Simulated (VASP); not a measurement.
# Bands of MoS₂ along high-symmetry lines, by element

MoS₂, trigonal, space group R3m (No. 160); a = 3.142 Å and c = 18.576 Å. Computed with PBEsol in VASP (7 × 7 × 7 k-points). The size of the dots shows how much of each state lies on each element, as shares of the weight projected on atoms.

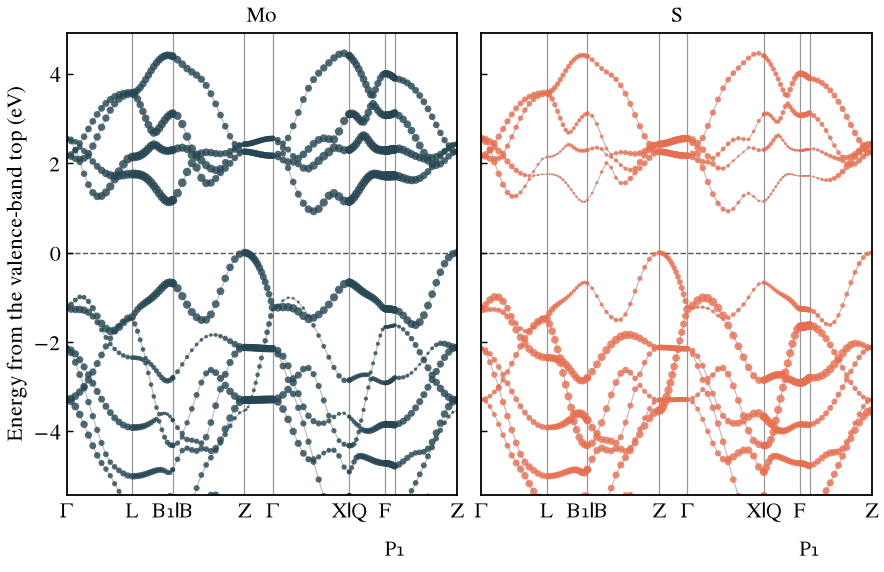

At the valence-band top, at Z, 70 % of the weight lies on Mo and 30 % on S. At the conduction-band bottom, between X and Γ (about 47 % of the way from X), 74 % of the weight lies on Mo and 26 % on S. On the lines shown, the highest filled state is at Z, the lowest empty one between X and Γ (about 47 % of the way from X). The gap between them is 0.92 eV and indirect; the smallest vertical gap is 1.80 eV, between B₁ and L (about 7 % of the way from B₁). PBEsol as a rule gives too small a gap, so the measured one is probably larger. The run leaves out spin–orbit coupling, which splits some of these bands by up to a few tenths of an eV.

Cost of the run (VASP, SCF and bands, PBEsol, MoS2, 3 atoms, k-mesh 7×7×7, cutoff 400 eV): 19 s of wall time on 2 MPI ranks of Intel Xeon 6975P-C (Granite Rapids), shared host.
